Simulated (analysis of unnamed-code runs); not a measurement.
# Formation energy of V_Cl in LiCl

A Cl vacancy (V_Cl) in LiCl (Fm3̄m), in a supercell of 64 atoms, by PBEsol in CP2K. Formation energies are given with chemical potentials of the pure elements. For Cl this is the Cl-rich limit, where the defect costs the most; other conditions shift all charge states alike. The solid line is the lowest formation energy, dotted lines continue each charge state, and the slope is the charge.

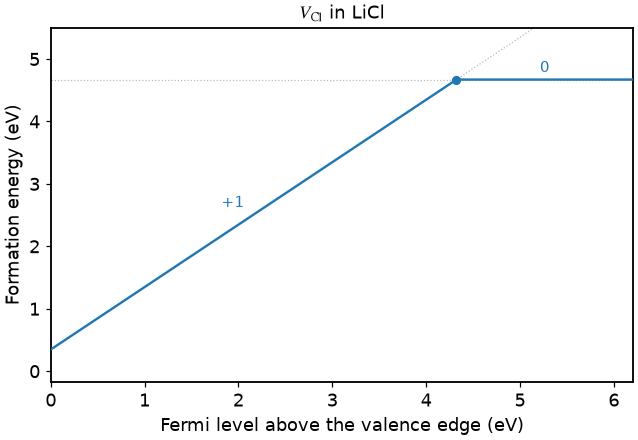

From the valence edge to the conduction edge the lowest charge state goes +1 → 0. The transition level is ε(+1/0) = 4.32 eV above the valence edge.

```
charge state  formation energy at the valence edge (eV)  at the conduction edge (eV)
          +1                                       0.35                         6.55
           0                                       4.67                         4.67
```

Charge states from +1 to 0 were run. Charged states carry corrections for the periodic images and the potential's zero, of up to 0.03 eV. The gap of 6.21 eV is that of PBEsol, which is as a rule too small; with a hybrid functional levels can move by an eV or more too.

Unless a measurement is named, the values are calculated.

Measured cost of this study's runs, whether or not they are used above, on shared hosts:

| program | run | level | formula | atoms | charge | k-mesh | cutoff | hardware | wall time |
| --- | --- | --- | --- | --- | --- | --- | --- | --- | --- |
| unnamed code | relaxation of atoms | PBEsol | LiCl | 64 | 0 | 1×1×1 | 420 eV | 16 threads of Arm Neoverse V2 | 7 s |
| unnamed code | relaxation of atoms | PBEsol | Li32Cl31 | 63 | +1 | 1×1×1 | 420 eV | 4 threads of Arm Neoverse V2 | 12 s |
| unnamed code | SCF | PBEsol | LiCl | 64 | 0 | 1×1×1 | 420 eV | 4 threads of Arm Neoverse V2 | 13 s |
| unnamed code | relaxation of atoms | PBEsol, spin-polarised | Li32Cl31 | 63 | 0 | 1×1×1 | 420 eV | 4 threads of Arm Neoverse V2 | 22 s |
| unnamed code | SCF | PBEsol | LiCl | 64 | 0 | 2×2×2 | 420 eV | 4 threads of Arm Neoverse V2 | 34 s |
